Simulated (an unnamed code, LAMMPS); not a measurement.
# Glassy 48SiO2-22Al2O3-15ZnO-15BaO (mol %) (126 atoms): cost and accuracy of settings

Aim: see how far forces, energy, pressure and gap of glassy 48SiO2-22Al2O3-15ZnO-15BaO (mol %) (126 atoms) move when the settings change, and what each change costs. A setting counts as converged where the r.m.s. difference of forces stays under 1 % of the r.m.s. force.

Method: Kohn-Sham DFT, PBE, PAW (set soft_2), plane waves, in the unnamed code.

## (1) Set-up

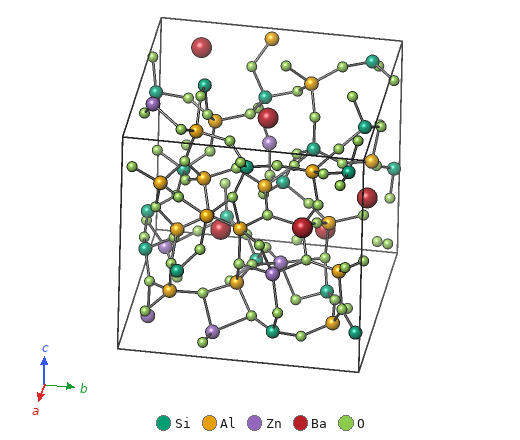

Start, viewed slightly off an axis; silicon teal, aluminium orange, zinc purple, barium red, oxygen green. Bonds to atoms that aren't drawn are left out. Some periodic images of atoms are drawn too.

The cell holds 126 atoms: 19 Si, 18 Al, 6 Zn, 6 Ba and 77 O. Cell: a = 11.817 Å, b = 11.817 Å, c = 11.817 Å, α = 90.0°, β = 90.0°, γ = 90.0°. 126 atoms (19 Si, 18 Al, 6 Zn, 6 Ba, 77 O) placed at random at 3.28 g/cm³, melted at 4000 K for 10 ps at fixed volume with the Morse and Coulomb pair potential with partial charges (Pedone, Malavasi, Menziani, Cormack and Segre, J. Phys. Chem. B 110, 11780 (2006)). Quenched from 4000 K to 300 K at 10 K/ps and fixed volume, held 10 ps at zero pressure, then minimised at fixed cell.

What the set-up can't give: The quench rate of 10 K/ps is many orders above laboratory rates, so the cell is likely richer in defects and strain than a real sample. The starting topology of bonds comes from the classical model, and needn't be the one that DFT or experiment would give. Only the Γ point is sampled in the main run, in a cell whose shortest periodic width is 12 Å. No spin–orbit coupling is included, so levels derived from the heavy atoms are approximate.

## (2) Making the structure

A classical potential makes the cell.

This step: classical MD, Morse and Coulomb pair potential with partial charges (Pedone, Malavasi, Menziani, Cormack and Segre, J. Phys. Chem. B 110, 11780 (2006)) (LAMMPS 22 Jul 2025 - Update 4).

Input file in.lmp:

```
# melt-quench of Si19Al18Zn6Ba6O77
units metal
atom_style charge
boundary p p p
region box block 0 12.0583 0 12.0583 0 12.0583
create_box 5 box
mass 1 28.0850   # Si
mass 2 26.9815   # Al
mass 3 65.3800   # Zn
mass 4 137.3270   # Ba
mass 5 15.9990   # O
create_atoms 1 random 19 242232 NULL overlap 1.5 maxtry 2000
create_atoms 2 random 18 242239 NULL overlap 1.5 maxtry 2000
create_atoms 3 random 6 242246 NULL overlap 1.5 maxtry 2000
create_atoms 4 random 6 242253 NULL overlap 1.5 maxtry 2000
create_atoms 5 random 77 242260 NULL overlap 1.5 maxtry 2000
pair_style hybrid/overlay pedone 5.5 coul/long 8.0
pair_coeff * * coul/long
pair_coeff 1 5 pedone 0.340554 2.006700 2.100000 1   # Si-O
pair_coeff 2 5 pedone 0.361581 1.900442 2.164818 0.9   # Al-O
pair_coeff 3 5 pedone 0.001221 3.150679 2.851850 1   # Zn-O
pair_coeff 4 5 pedone 0.065011 1.547596 3.393410 5   # Ba-O
pair_coeff 5 5 pedone 0.042395 1.379316 3.618701 22   # O-O
set type 1 charge 2.4
set type 2 charge 1.8
set type 3 charge 1.2
set type 4 charge 1.2
set type 5 charge -1.2
kspace_style pppm 1.0e-4
neigh_modify delay 0 every 1 check yes
thermo_style custom step time temp pe press density
thermo_modify norm yes
timestep 0.002
thermo 100
# [... 18 lines left out ...]
thermo 1666
fix md all npt temp 300 300 0.2 iso 0 0 2
run 5000 post no
unfix md
thermo 100
min_style cg
minimize 0 1e-3 2000 20000
write_dump all custom glass.dump id type xs ys zs modify sort id
```

Started as:

```sh
lmp -in in.lmp -log none -nocite
```

Numbers of over 12 decimals in the logs are rounded to 6 here.

The log of the run:

```text
LAMMPS (22 Jul 2025 - Update 4)
Created orthogonal box = (0 0 0) to (12.0583 12.0583 12.0583)
Created 19 atoms
Created 18 atoms
Created 6 atoms
Created 6 atoms
Created 77 atoms
PPPM initialization ...
  G vector (1/distance) = 0.37300415
  grid = 12 12 12
  estimated relative force accuracy = 8.5378139e-05
   Step          Time           Temp          PotEng         Press         Density
         0   0              0             -3.2899193      571347.68      3.283981
       100   0.2            0             -14.14236      -22565.865      3.283981
       113   0.226          0             -14.167727     -23253.817      3.283981
[... 40 lines left out ...]
    194922   389.844        280.2747      -14.28136       1513.3348      3.4983176
    196000   392            288.94814     -14.272957     -4246.2172      3.4890474
5000 steps with 126 atoms
   Step          Time           Temp          PotEng         Press         Density
    196000   392            288.94814     -14.272965     -4252.5253      3.4890474
    196015   392.03         288.94814     -14.316477     -1498.4313      3.4890474
15 steps with 126 atoms
Minimization stats:
  Stopping criterion = linesearch alpha is zero
  Energy initial, next-to-last, final =
     -14.2729653954909  -14.3164772549245  -14.3164772549245
  Force two-norm initial, final = 15.384695 0.53975765
  Iterations, force evaluations = 15 63
```

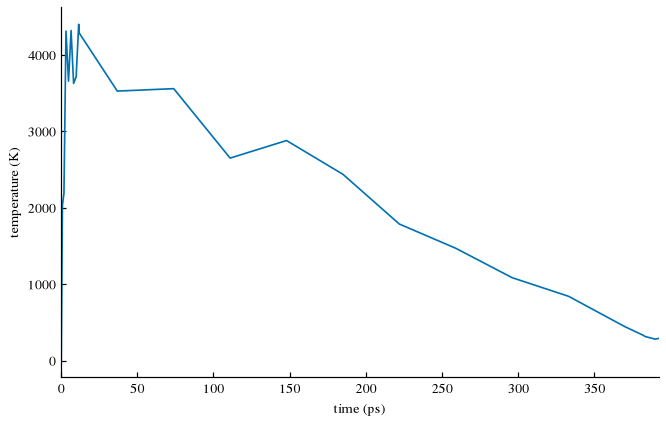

Temperature, plotted against time.

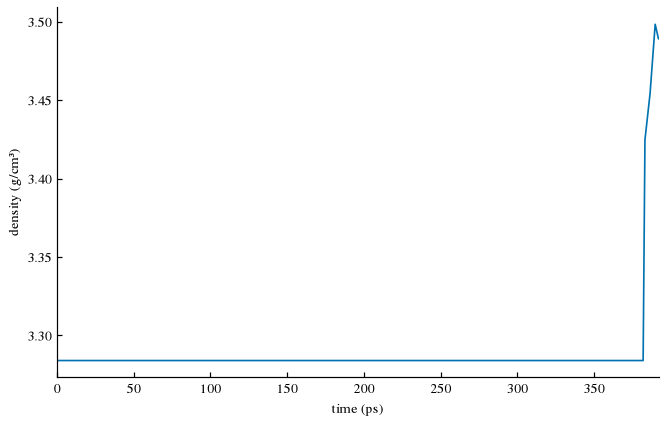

Density, plotted against time.

## (3) Plane-wave single point

This run is the reference for what follows, at a cutoff of 420 eV.

Input file input.yaml:

```yaml
crystal:
  lattice:
    - [11.81727, 0.0, 0.0]
    - [0.0, 11.81727, 0.0]
    - [0.0, 0.0, 11.81727]
  atoms:
    - { symbol: Si, position: [0.6372, 0.05138, 0.27323] }
    - { symbol: Si, position: [0.27301, 0.02626, 0.80447] }
    - { symbol: Si, position: [0.10972, 0.8947, 0.95399] }
    - { symbol: Si, position: [0.09271, 0.30507, 0.1461] }
    - { symbol: Si, position: [0.3008, 0.46149, 0.07735] }
    - { symbol: Si, position: [0.05794, 0.98655, 0.42921] }
    - { symbol: Si, position: [0.86223, 0.918, 0.8583] }
    - { symbol: Si, position: [0.31487, 0.56691, 0.46325] }
    - { symbol: Si, position: [0.39027, 0.16493, 0.52237] }
    - { symbol: Si, position: [0.53438, 0.79172, 0.09588] }
    - { symbol: Si, position: [0.15864, 0.46163, 0.76481] }
    - { symbol: Si, position: [0.99205, 0.98137, 0.18096] }
    - { symbol: Si, position: [0.44509, 0.2525, 0.95913] }
    - { symbol: Si, position: [0.38054, 0.01957, 0.30319] }
    - { symbol: Si, position: [0.78729, 0.48524, 0.79204] }
    - { symbol: Si, position: [0.37942, 0.69943, 0.67095] }
    - { symbol: Si, position: [0.99206, 0.23726, 0.3903] }
    - { symbol: Si, position: [0.92617, 0.62969, 0.11021] }
    - { symbol: Si, position: [0.51442, 0.92992, 0.87638] }
    - { symbol: Al, position: [0.80948, 0.13277, 0.69046] }
    - { symbol: Al, position: [0.5466, 0.52655, 0.57071] }
    - { symbol: Al, position: [0.79371, 0.85706, 0.10075] }
    - { symbol: Al, position: [0.67435, 0.25565, 0.87253] }
    - { symbol: Al, position: [0.74593, 0.19719, 0.4417] }
    - { symbol: Al, position: [0.79579, 0.46504, 0.50362] }
    - { symbol: Al, position: [0.61734, 0.28348, 0.62035] }
    - { symbol: Al, position: [0.95154, 0.34882, 0.6385] }
    - { symbol: Al, position: [0.43584, 0.77855, 0.36219] }
    - { symbol: Al, position: [0.68458, 0.70517, 0.47966] }
    - { symbol: Al, position: [0.82412, 0.1835, 0.19595] }
    - { symbol: Al, position: [0.01764, 0.46262, 0.96122] }
    - { symbol: Al, position: [0.3297, 0.28266, 0.72879] }
    [... 88 atom lines left out ...]
    - { symbol: O, position: [0.71514, 0.77305, 0.60458] }
    - { symbol: O, position: [0.72087, 0.32418, 0.51013] }
    - { symbol: O, position: [0.71391, 0.0836, 0.16685] }
    - { symbol: O, position: [0.68026, 0.55983, 0.51368] }
    - { symbol: O, position: [0.97202, 0.32715, 0.48961] }
    - { symbol: O, position: [0.32596, 0.26342, 0.58217] }
kpoints:
  mp_grid: { grid: [1, 1, 1] }
hamiltonian:
  xc: pbe
scf:
  occupations: { method: fermi_dirac, width: 0.025 }
output:
  forces: true
  stress: true
  populations: true
  dos:
    method: { smearing: { sigma: 0.15 } }
    de: 0.1
    projected: { site_lists: { Al: [Al], Ba: [Ba], O: [O], Si: [Si], Zn: [Zn] } }
  eigenvalues: true
  write_density: true
  write_potential: true
  volumetric_format: npy
```

Started as:

```sh
dft run input.yaml --threads 8 --pin off --max-ram 15872MiB --backend cpu --events-out ev --progress --plain --runs-dir out
```

The log of the run:

```text
Engine: dft, aarch64-unknown-linux-gnu
Pseudopotentials: kind: paw
Pseudopotential: Si, paw, valence charge 4, recommended cutoff 420 eV (normal), Si.paw
Pseudopotential: Al, paw, valence charge 3, recommended cutoff 420 eV (normal), Al.paw
Pseudopotential: Zn, paw, valence charge 12, recommended cutoff 420 eV (normal), Zn.paw
Pseudopotential: Ba, paw, valence charge 10, recommended cutoff 420 eV (normal), Ba.paw
Pseudopotential: O, paw, valence charge 6, recommended cutoff 420 eV (normal), O.paw
[... 5 lines on functional and potentials left out ...]
Crystal: 126 atoms, lattice volume = 1650.257 Å³
Basis set: ecut = 420 eV, 32231 PW (Γ), exchange–correlation on 160×160×160 points (8 copies of the dense FFT grid, shifted against one another)
Bands: 488, of which v1, the nominal top of the filled ones, is band 362 counted from 1 (361 counted from 0)
Symmetry: 1 space group operations
Space group: P1 (ITA 1), of the structure as read, at distance tolerance 1.2e-4 Å
k-points: 1
[... 11 lines on functional and potentials left out ...]
Initial density: superposition of atomic densities (neutral atoms: chi_scale 0, normalization atom), corrected by the library's trained network
Initial wavefunctions: pseudopotential atomic-orbital guess
Functional: x = pbe(κ = 0.804, μ = 0.219515), c = pbe(β = 0.066725)
SCF iter   1: F=—  HF=-121203.275289 eV  |F-HF|=—  |Δ(HF+E_count)|=         —  Δρ=2.00e-3  dr2=1.11e-1  ethr=1.77e-3  ⟨swp⟩=6.0  Hψ=2164  notcnv=0  defer=101
preconditioner: auto → Resta (q_TF=auto, 2.378 Å⁻¹)  ε∞=3.7  [insulator: Δε(μ)=3.477 eV  Ē_g=14.884 eV  σ=0.025 eV  W_gap=1.00  n_scr=388 (ndim 8)  ℏωp=24.4 eV  f_vac=0.091  D(μ)=0.00/eV (n_scr^D=0)  ε∞_Penn≈3.7]
SCF iter   2: F=—  HF=-121203.270022 eV  |F-HF|=—  |Δ(HF+E_count)|=   5.27e-3  Δρ=1.14e-3  dr2=3.15e-2  ethr=1.53e-5  ⟨swp⟩=2.0  Hψ=826  notcnv=0  defer=120
SCF iter   3: F=—  HF=-121203.271489 eV  |F-HF|=—  |Δ(HF+E_count)|=   1.47e-3  Δρ=6.06e-4  dr2=8.81e-3  ethr=4.36e-6  ⟨swp⟩=2.0  Hψ=694  notcnv=0  defer=120
SCF iter   4: F=—  HF=-121203.270480 eV  |F-HF|=—  |Δ(HF+E_count)|=   1.01e-3  Δρ=1.94e-4  dr2=8.25e-4  ethr=1.22e-6  ⟨swp⟩=2.0  Hψ=648  notcnv=0  defer=120
SCF iter   5: F=—  HF=-121203.270511 eV  |F-HF|=—  |Δ(HF+E_count)|=   3.04e-5  Δρ=1.28e-4  dr2=2.42e-4  ethr=1.14e-7  ⟨swp⟩=2.0  Hψ=688  notcnv=0  defer=120
SCF iter   6: F=—  HF=-121203.270501 eV  |F-HF|=—  |Δ(HF+E_count)|=   9.91e-6  Δρ=4.85e-5  dr2=3.85e-5  ethr=3.34e-8  ⟨swp⟩=2.0  Hψ=664  notcnv=0  defer=120
SCF iter   7: F=—  HF=-121203.269979 eV  |F-HF|=—  |Δ(HF+E_count)|=   5.22e-4  Δρ=1.86e-5  dr2=6.14e-6  ethr=5.32e-9  ⟨swp⟩=2.0  Hψ=843  notcnv=0  defer=120
SCF iter   8: F=—  HF=-121203.269981 eV  |F-HF|=—  |Δ(HF+E_count)|=   2.44e-6  Δρ=1.03e-5  dr2=1.63e-6  ethr=8.48e-10  ⟨swp⟩=2.0  Hψ=720  notcnv=0  defer=120
SCF iter   9: F=—  HF=-121203.269982 eV  |F-HF|=—  |Δ(HF+E_count)|=   5.70e-7  Δρ=2.92e-6  dr2=1.42e-7  ethr=2.25e-10  ⟨swp⟩=2.0  Hψ=663  notcnv=0  defer=120
SCF iter  10: F=-121203.269982 eV  HF=-121203.269982 eV  |F-HF|=1.18e-8  |Δ(HF+E_count)|=   7.89e-8  Δρ=1.87e-6  dr2=5.12e-8  ethr=1.38e-11  ⟨swp⟩=23.0  Hψ=5032  notcnv=0
SCF 1 converged in 10 iterations: F = -121203.269982 eV  dr2 = 5.12e-8
  greatest PAW one-centre occupation: 0.992 electrons in one spin orbital (limit 2), on the Zn atom at site 39 (counted from 0), in its partial waves of l = 2
SCF converged after 10 iterations
Free energy (F): -121203.269982 eV
Harris-Foulkes:  -121203.269982 eV  (|F-HF|=1.18e-8)
Internal energy: -121203.269982 eV  (E = F + TS)
E sigma→0 (E₀):  -121203.269982 eV
Fermi energy:    6.818657 eV
--- Per-component energies (eV) ---
  E_band       = -1765.770170
  E_kinetic    = 16893.774778
  E_local      = -52832.637871  (includes V_loc(G=0)·N_el)
  E_nonlocal   = 8417.767405
  E_hartree    = 20622.511585
  E_xc         = -9362.346336
  E_vxc        = -9896.763048  (∫ρ·V_xc dr)
  E_paw        = -72755.057643  (= ΣΔE_a)
  E_vpaw       = -5593.119551  (= ΣTr[D̂ρ^β])
  E_aug_tail   = 0.194301  (compensation charges beyond the density's cutoff)
  E_ewald      = -32187.476200
  E_smearing   = -0.000000  (= −TS)
  E_closure    = -0.000000  (closes the sum)
  Σ components = -121203.269982   (vs F -121203.269982, Δ=0.00e0)
--- Forces (eV/Å), atoms counted from 1 ---
  atom   1  Si     0.36975766     0.38395449     1.46383408
  atom   2  Si     0.06254312     0.06940910    -0.65189107
  atom   3  Si    -0.87359577     1.01764847    -0.14920022
  atom   4  Si     0.37351905     0.15090942    -0.26685293
  atom   5  Si     0.46675580    -1.36188928    -0.79083122
  atom   6  Si    -1.64126743     0.82898176    -1.11925387
  atom   7  Si     0.03689096     0.70144981     1.04447718
  atom   8  Si     1.24865326     1.29649131     2.12335042
  atom   9  Si     0.50997937    -0.74485093    -0.08124280
  atom  10  Si     0.99105181    -0.19396421    -0.41474823
  atom  11  Si    -0.23131245    -0.19198478     1.20177968
  atom  12  Si    -1.74156154     0.37314754     1.15271502
  atom  13  Si    -1.00556912     0.85195695    -0.83226592
  atom  14  Si     1.43831429     1.00483266     1.60519486
[...]
atom 125  O      0.06266884     0.91019551     0.60260838
  atom 126  O     -1.27923153     1.73649657    -0.02689990
  max |Σ_I F_I| component: 2.08e-4 eV/Å
--- Stress (GPa, compression-positive) ---
        7.724076       0.125570       0.098339
        0.125568       8.818829      -0.334093
        0.098345      -0.334100       7.182275
  P = ⅓ Tr σ = 7.9084 GPa (79.084 kbar)
--- Band table (eV) ---
  k-point 0: bands = ["-22.2208", "-21.6663", "-20.9864", "-20.8090", [... 472 levels ...], "14.4203", "14.4297", "14.4455", "14.4820", "14.4906", "14.5112", "14.5374", "14.5609", "14.5815", "14.5982", "14.6329", "14.6617"]
--- Löwdin populations: 126 sites ---
  site symbol       q [e]
     0     Si      2.2639
     1     Si      2.2950
     2     Si      2.2773
[...]
125      O      6.8369
  spilling = 0.011256 (of n_electrons = 724.000000)
```

Elapsed: 2 min, on 8 threads of Arm Neoverse N1, shared host; peak memory 2.5 GiB.

The run gave:

```yaml
free_energy: -121203.2700 eV
free_energy_per_atom: -961.9307 eV/atom
scf_cycles: 10
pressure: 7.908 GPa
r_m_s_force_component: 0.8156 eV/Å
longest_force: 2.878 eV/Å
fermi_energy: 6.819 eV
spacing_of_highest_filled_and_lowest_empty_level: 3.415 eV
spilling_of_the_projection: 0.01126
```

The r.m.s. force component of 0.82 eV/Å and the pressure of 7.9 GPa set the scale for the differences below.

(Continued in part 2 of 3.)

[Logs are printed without paths, hosts, clocks, repeated set-up lines and the standing remarks that a program may print on its own settings, such as how far it seeks lower states.]

[Hosts, paths, dates, database ids (printed as entryN), source tags and the programs' standing remarks are cut or masked in the printed files.]
